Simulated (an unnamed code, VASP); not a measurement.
# SrHBrO in two plane-wave programs, part 2 of 2

One calculation is typed for both programs; each brings its own data sets and cutoff. How far apart do they land?  The structure shown is the end of the VASP relaxation below.

VASP 6.6.1 and the unnamed code.

So far: Starting point; VASP: relaxation, PBE with D3(BJ); the unnamed code: single point, PBE with D3(BJ).

## Step 4: Differences

Known differences besides the PAW data sets themselves: the cutoff is 420 eV in the unnamed code and 400 eV in VASP (PREC = Normal); VASP leaves aspherical gradient terms in its spheres out (LASPH is not set), the unnamed code keeps them. Total energies have different zeros and are not compared.

Compared:

| quantity | unnamed code | VASP | difference |
| --- | --- | --- | --- |
| gap on the k mesh (eV) | 4.109 | 4.102 | +0.007 |

At this near-relaxed geometry the largest component of a force difference is 147 meV/Å.

## Step 5: Looking for the cause

The difference is large enough to ask for its cause, so further runs change the set-up of one program at a time, as the table lists.

| run | r.m.s. force difference (meV/Å) |
| --- | --- |
| as above | 57 |
| unnamed code's larger PAW set (cutoff 1000 eV) | 67 |
| norm-conserving potentials (cutoff 1240 eV) | 73 |

Wall times of the further runs, in the table's order: the unnamed code 39 s and the unnamed code 39 s, on 4 threads of Arm Neoverse V1, shared host.

## Step 6: unnamed code: band structure, PBE with D3(BJ)

The same path points are solved in both programs, so levels can be compared one by one.

Contents of input.yaml:

```yaml
crystal:
  lattice:
    - [5.950577388, 0.0, 0.0]
    - [4.368944394, 4.040011898, 0.0]
    - [0.0, 0.0, 19.6503130456]
  atoms:
    - { symbol: Br, position: [0.4524714482, 0.4524714482, 0.6183925673] }
    - { symbol: Br, position: [0.3536875148, 0.3536875148, 0.3816074327] }
    - { symbol: Sr, position: [0.1545868284, 0.1545868284, 0.5794045954] }
    - { symbol: Sr, position: [0.6515721346, 0.6515721346, 0.4205954046] }
    - { symbol: H, position: [0.8209011017, 0.8209011017, 0.5431331239] }
    - { symbol: H, position: [0.9852578613, 0.9852578613, 0.4568668761] }
    - { symbol: O, position: [0.7336129908, 0.7336129908, 0.5363881284] }
    - { symbol: O, position: [0.0725459722, 0.0725459722, 0.4636118716] }
hamiltonian:
  xc: pbe
  pseudopotentials: { kind: paw }
  dispersion: d3bj
kpoints:
  mp_grid: { grid: [6, 6, 1] }
  band_path:
    path:
      - [0.0, 0.0, 0.0]
      - [0.02218, -0.02218, 0.0]
      - [0.06653, -0.06653, 0.0]
      - [0.11089, -0.11089, 0.0]
      - [0.15525, -0.15525, 0.0]
      - [0.1996, -0.1996, 0.0]
      - [0.24396, -0.24396, 0.0]
      - [0.28832, -0.28832, 0.0]
      - [0.32088, -0.24396, 0.0]
      - [0.38602, -0.15525, 0.0]
      - [0.41858, -0.11089, 0.0]
      - [0.48372, -0.02218, 0.0]
      - [0.54885, 0.06653, 0.0]
      - [0.61398, 0.15525, 0.0]
      - [0.67912, 0.24396, 0.0]
      - [0.71168, 0.28832, 0.0]
      - [0.67912, 0.32088, 0.0]
      - [0.64655, 0.35345, 0.0]
      - [0.61398, 0.38602, 0.0]
      - [0.58142, 0.41858, 0.0]
      - [0.56513, 0.43487, 0.0]
      - [0.53257, 0.46743, 0.0]
      - [0.5, 0.5, 0.0]
      - [0.46154, 0.46154, 0.0]
      - [0.38462, 0.38462, 0.0]
      - [0.30769, 0.30769, 0.0]
      - [0.23077, 0.23077, 0.0]
      - [0.15385, 0.15385, 0.0]
      - [0.07692, 0.07692, 0.0]
      - [0.0, 0.0, 0.0]
    npoints: 1
scf:
  occupations: { method: gaussian, width: 0.05 }
  n_extra_bands: 10
efield:
  axis: 3
  dipole_correction: true
  ramp_width: 0.04
output:
  forces: true
  eigenvalues: true
```

The run is started by

```bash
$ dft run input.yaml --threads 4 --pin off --max-ram 9216MiB --backend cpu --events-out ev --progress --plain --runs-dir out
```

Numbers of over 12 decimals in the logs are rounded to 6 here.

The log of the run:

```text
[...]
Crystal: 8 atoms, lattice volume = 472.401 Å³
Basis set: ecut = 420 eV, 9249 PW (Γ), exchange–correlation on 80×80×270 points (8 copies of the dense FFT grid, shifted against one another)
Bands: 34, of which v1, the nominal top of the filled ones, is band 24 counted from 1 (23 counted from 0)
Symmetry: 2 space group operations
[...]
k-point 1: bands = [... 20 lower, -3.4995, -3.3666, -3.2099, -3.1863, 1.6165, 2.1847, 3.1957, 3.4495, ... 6 higher]
  k-point 2: bands = [... 20 lower, -3.6264, -3.5071, -3.2138, -3.2056, 2.4346, 2.7091, 3.3414, 3.3794, ... 6 higher]
  k-point 12: bands = [... 20 lower, -3.2395, -3.1874, -3.1735, -3.1448, 2.4639, 2.4796, 2.5929, 3.1465, ... 6 higher]
[key lines of the parts left out:]
SCF converged after 8 iterations
Free energy (F): -13832.881535 eV
Fermi energy:    -0.891484 eV
Dipole field:    D = -0.000000 V/Å  (p = -0.000000 e·Å, saw-weighted, corrected)
Work function:   Φ+ = 4.1466 eV   Φ− = 4.1466 eV
```

It took 14 s on 4 threads of Arm Neoverse V1, shared host; peak memory 0.82 GiB.

## Step 7: VASP: band structure, PBE with D3(BJ)

The same cell, functional, mesh and smearing now go to VASP, with its own data sets and cutoff.

Contents of INCAR:

```
SYSTEM = SrHBrO
PREC = Normal
ENCUT = 400
EDIFF = 1E-06
NELM = 120
ISMEAR = 0
SIGMA = 0.05
LREAL = .FALSE.
ALGO = Fast
GGA = PE
IVDW = 12
NBANDS = 44
LORBIT = 11
LWAVE = .TRUE.
LCHARG = .TRUE.
IDIPOL = 3
LDIPOL = .TRUE.
DIPOL = 0.5 0.5 0.5
LVHAR = .TRUE.
LVACPOTAV = .TRUE.
LELF = .TRUE.
NEDOS = 1500
```

Contents of POSCAR:

```
SrHBrO
1.0
    5.9505773880      0.0000000000      0.0000000000
    4.3689443940      4.0400118980      0.0000000000
    0.0000000000      0.0000000000     19.6503130456
Br Sr H O
2 2 2 2
Direct
    0.4524714482      0.4524714482      0.6183925673
    0.3536875148      0.3536875148      0.3816074327
    0.1545868284      0.1545868284      0.5794045954
    0.6515721346      0.6515721346      0.4205954046
    0.8209011017      0.8209011017      0.5431331239
    0.9852578613      0.9852578613      0.4568668761
    0.7336129908      0.7336129908      0.5363881284
    0.0725459722      0.0725459722      0.4636118716
```

Contents of KPOINTS:

```
Automatic mesh
0
Gamma
6 6 1
0 0 0
```

Contents of KPOINTS_OPT:

```
Line mode
14
Line-mode
Reciprocal
  0.00000000   0.00000000   0.00000000 GAMMA
  0.28831653  -0.28831653   0.00000000 X

  0.28831653  -0.28831653   0.00000000 X
  0.71168347   0.28831653   0.00000000 A1

  0.71168347   0.28831653   0.00000000 A1
  0.50000000   0.50000000   0.00000000 Y

  0.50000000   0.50000000   0.00000000 Y
  0.00000000   0.00000000   0.00000000 GAMMA
```

The projector-augmented-wave data sets are Br, Sr_sv, H and O (PBE family, release 64).

The run is started by

```bash
$ mpirun -np 4 vasp_std
```

The log of the run:

```text
[banner, memory and clock lines left out]
running    4 mpi-ranks, on    1 nodes
[...]
LDA part: xc-table for (Slater+PW92), standard interpolation
 POSCAR, INCAR and KPOINTS ok, starting setup
[...]
entering main loop
       N       E                     dE             d eps       ncg     rms          rms(c)
DAV:   1     0.335388146433E+03    0.33539E+03   -0.16749E+04  1264   0.683E+02
DAV:   2     0.410056162014E+01   -0.33129E+03   -0.31450E+03  1548   0.197E+02
DAV:   3    -0.428884755480E+02   -0.46989E+02   -0.46612E+02  1672   0.674E+01
DAV:   4    -0.442295423165E+02   -0.13411E+01   -0.13319E+01  1632   0.125E+01
[...]
RMM:  23    -0.387973908510E+02   -0.28488E-05   -0.50632E-06  1544   0.555E-03    0.122E-03
RMM:  24    -0.387973918937E+02   -0.10427E-05   -0.31387E-06  1503   0.432E-03    0.110E-03
RMM:  25    -0.387973924848E+02   -0.59110E-06   -0.20094E-06  1461   0.336E-03
|                                                                             |
[...]
1 F= -.39662299E+02 E0= -.39662299E+02  d E =-.117486E-10
 Start KPOINTS_OPT (optional k-point list driver)
k-point batch [1-13\56]
       N       E                     dE             ncg
DAV:   1    -0.402604642233E+04   -0.11097E+05     1232
DAV:   2    -0.796629085468E+04   -0.39402E+04     1564
DAV:   3    -0.855682787794E+04   -0.59054E+03     1696
DAV:   4    -0.857574060273E+04   -0.18913E+02     1704
DAV:   5    -0.857672676413E+04   -0.98616E+00     1792
DAV:   6    -0.857674173990E+04   -0.14976E-01     1632
DAV:   7    -0.857674208847E+04   -0.34856E-03     1808
DAV:   8    -0.857674209473E+04   -0.62626E-05     1616
DAV:   9    -0.857674209486E+04   -0.13101E-06     1144
[...]
k-point batch [53-56\56]
       N       E                     dE             ncg
DAV:   1     0.229090672132E+04   -0.13965E+04      368
DAV:   2     0.105381756619E+04   -0.12371E+04      476
DAV:   3     0.858617114516E+03   -0.19520E+03      484
DAV:   4     0.851979637652E+03   -0.66375E+01      544
DAV:   5     0.851592756408E+03   -0.38688E+00      520
DAV:   6     0.851586617782E+03   -0.61386E-02      528
DAV:   7     0.851586476327E+03   -0.14146E-03      552
DAV:   8     0.851586473817E+03   -0.25098E-05      504
DAV:   9     0.851586473777E+03   -0.40268E-07      320
 writing wavefunctions
```

OUTCAR, selected parts (step 7):

```text
 Edisp (eV)   -0.86491

  Total      -4.23481    -3.18682    -1.43721    -0.48455    -0.05643    -0.14415
  in kB     -14.36261   -10.80828    -4.87438    -1.64337    -0.19139    -0.48888
  external pressure =      -10.02 kB  Pullay stress =        0.00 kB

 POSITION                                       TOTAL-FORCE (eV/Angst)
 -----------------------------------------------------------------------------------
      4.66929      1.82799     12.15161        -0.025494     -0.009981      0.001374
      3.64989      1.42890      7.49871         0.025494      0.009981     -0.001374
      1.59526      0.62453     11.38548        -0.006179     -0.002419      0.001231
      6.72391      2.63236      8.26483         0.006179      0.002419     -0.001231
      8.47131      3.31645     10.67274        -0.001224     -0.000479      0.024414
     10.16739      3.98045      8.97758         0.001224      0.000479     -0.024414
      7.57054      2.96381     10.54019        -0.017944     -0.007025      0.012832
      0.74864      0.29309      9.11012         0.017944      0.007025     -0.012832
 -----------------------------------------------------------------------------------
    total drift:                                0.000173      0.000068     -0.000075

  FREE ENERGIE OF THE ION-ELECTRON SYSTEM (eV)
  ---------------------------------------------------
  free  energy   TOTEN  =       -39.6622987001 eV

  energy  without entropy=      -39.6622987001  energy(sigma->0) =      -39.66229870

[... 1 part as in an earlier step ...]

[... 2 further parts left out ...]
[key lines of the parts left out:]
E-fermi :  -3.9170
```

## Step 8: Differences

Both answers:

| quantity | unnamed code | VASP | difference |
| --- | --- | --- | --- |
| gap over the path points (eV) | 4.109 | 4.101 | +0.008 |

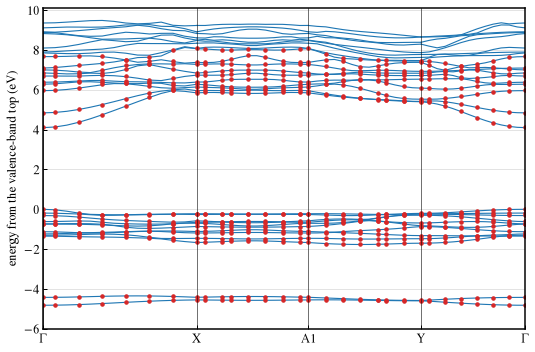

Bands from VASP (lines) and levels from the unnamed code (dots). Dots without a line are higher empty bands that the VASP plot leaves out.

Levels at points of the path, from each program's valence-band top (eV; 4 filled, then empty):

| k (reciprocal lattice) | unnamed code | VASP |
| --- | --- | --- |
| 0.000 0.000 0.000 | -0.61 -0.31 -0.18 0.00 4.11 4.85 5.98 | -0.62 -0.31 -0.19 0.00 4.10 4.84 5.96 |
| 0.022 -0.022 0.000 | -0.61 -0.32 -0.19 -0.03 4.14 4.87 5.99 | -0.61 -0.32 -0.20 -0.03 4.13 4.86 5.97 |
| 0.067 -0.067 0.000 | -0.58 -0.38 -0.23 -0.19 4.38 5.01 6.10 | -0.58 -0.39 -0.23 -0.19 4.37 5.01 6.08 |
| 0.111 -0.111 0.000 | -0.64 -0.48 -0.30 -0.26 4.75 5.26 6.27 | -0.65 -0.49 -0.30 -0.27 4.75 5.26 6.25 |
| 0.155 -0.155 0.000 | -0.72 -0.56 -0.28 -0.28 5.19 5.56 6.32 | -0.72 -0.56 -0.28 -0.28 5.18 5.56 6.31 |
| 0.200 -0.200 0.000 | -0.74 -0.60 -0.26 -0.25 5.62 5.84 6.18 | -0.74 -0.61 -0.27 -0.25 5.62 5.84 6.17 |
| 0.244 -0.244 0.000 | -0.72 -0.65 -0.24 -0.24 5.97 6.01 6.08 | -0.72 -0.65 -0.24 -0.24 5.96 6.00 6.08 |
| 0.288 -0.288 0.000 | -0.65 -0.58 -0.26 -0.22 5.86 5.96 6.15 | -0.65 -0.58 -0.26 -0.22 5.85 5.96 6.14 |
| 0.321 -0.244 0.000 | -0.65 -0.59 -0.26 -0.22 5.87 5.98 6.14 | -0.65 -0.59 -0.26 -0.22 5.86 5.97 6.12 |
| 0.386 -0.155 0.000 | -0.64 -0.62 -0.25 -0.23 5.87 5.96 6.11 | -0.64 -0.63 -0.25 -0.23 5.86 5.96 6.10 |

At this near-relaxed geometry the largest component of a force difference is 149 meV/Å. Among the levels compared (up to four filled and three empty ones at each point), filled levels agree within 6 meV and empty ones within 19 meV.

## Step 9: Further runs

The difference is large enough to ask for its cause, so further runs change the set-up of one program at a time, as the table lists.

| run | r.m.s. force difference (meV/Å) |
| --- | --- |
| as above | 58 |
| unnamed code's larger PAW set (cutoff 1000 eV) | 68 |
| norm-conserving potentials (cutoff 1240 eV) | 74 |

Wall times of the further runs, in the table's order: the unnamed code 75 s and the unnamed code 72 s, on 4 threads of Arm Neoverse V1, shared host.

## Step 10: Results

- r.m.s. force difference (single point, PBE with D3(BJ)): 57 meV/Å
- r.m.s. force difference (band structure, PBE with D3(BJ)): 58 meV/Å

The r.m.s. force difference is 58 meV/Å (band structure, PBE with D3(BJ)), beyond the 12 meV/Å picked in this series as the mark of a large difference. For single point, PBE with D3(BJ): no further run halves the r.m.s. force difference; only the unnamed code's side was varied, and the unnamed code's runs with other potentials lie closer to each other than to VASP, which for this quantity points to VASP's side; this was not tested here. For band structure, PBE with D3(BJ): no further run halves the r.m.s. force difference; only the unnamed code's side was varied, and the unnamed code's runs with other potentials lie closer to each other than to VASP, which for this quantity points to VASP's side; this was not tested here. Differences of this kind measure data sets and numerical settings, not the functional's error against experiment.

[Lines on the potential files, build, host, timing and source positions are cut from VASP's logs without a mark.]

[Logs are printed without paths, hosts, clocks, repeated set-up lines and the standing remarks that a program may print on its own settings, such as how far it seeks lower states.]

[Hosts, paths, dates, database ids (printed as entryN), source tags and the programs' standing remarks are cut or masked in the printed files.]
